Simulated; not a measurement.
Here is a crystal structure:

```xyz
7
Lattice="4.6482 0.0000 0.0000 -2.3241 4.0255 0.0000 0.0000 0.0000 4.8781" Properties=species:S:1:pos:R:3 pbc="T T T"
Ti    1.5401    0.0000    1.2658
Ti    3.8782    1.3337    1.2658
Ti    1.5541    2.6917    1.2658
Ti    3.0942    2.6917    3.6123
Ti    3.1082    0.0000    3.6123
Ti    0.7700    1.3337    3.6123
O     0.0000    0.0000    0.0000
```

Work out the structure from the coordinates.

Answer. It has the composition Ti$_{6}$O. It takes space group P-31m (No. 162) on a primitive hexagonal lattice. Cell content 6 Ti, 1 O; Z = 1. By contacts within bonding range, the coordination numbers are Ti 10 and O 6. Not all metal-metal contacts are counted.

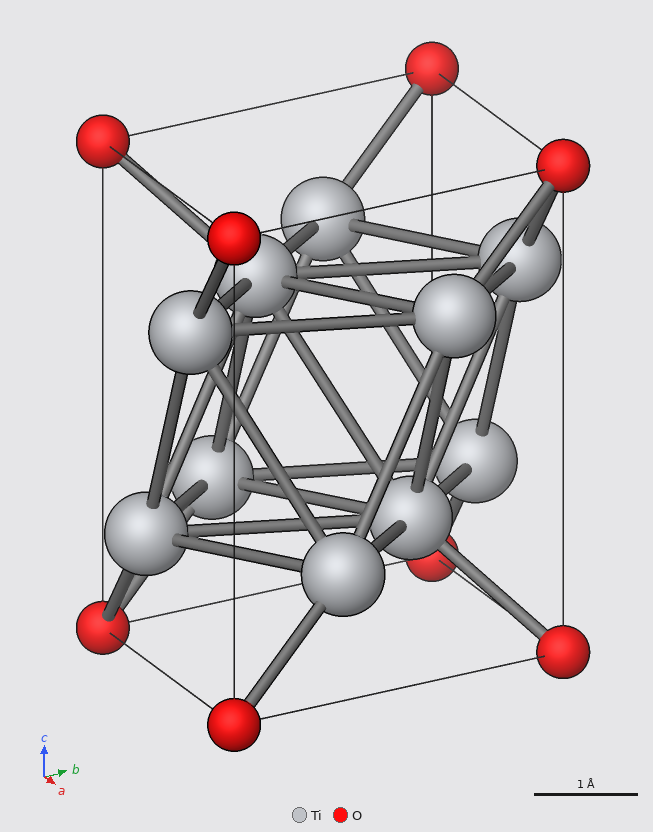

A ball-and-stick picture of a crystal structure, seen slightly off an axis. The conventional unit cell is outlined; an atom on or near a face, edge or corner is repeated at each equivalent position. Colours: titanium light grey, oxygen red.

The structure comes from a structure as deposited in the Crystallography Open Database. The cell was then strained or its atoms displaced on purpose. It was run through an electronic-structure code as a DFT input.

At this level of theory the cell isn't at rest (compressed, at 24 GPa), so its distances can differ from those at equilibrium, the more so the softer the solid.

Timing: the PBEsol single point behind this (7 atoms in its input) took 57 s (wall time) on 2 threads of Intel Xeon at 2.5 GHz (Skylake/Cascade Lake), with a peak memory of 0.68 GiB. Command: `dft run input.yaml --threads 2 --pin off --max-ram 5120MiB --backend cpu --events-out ev --progress --plain --runs-dir out`. The host was shared, and the program was a development build.
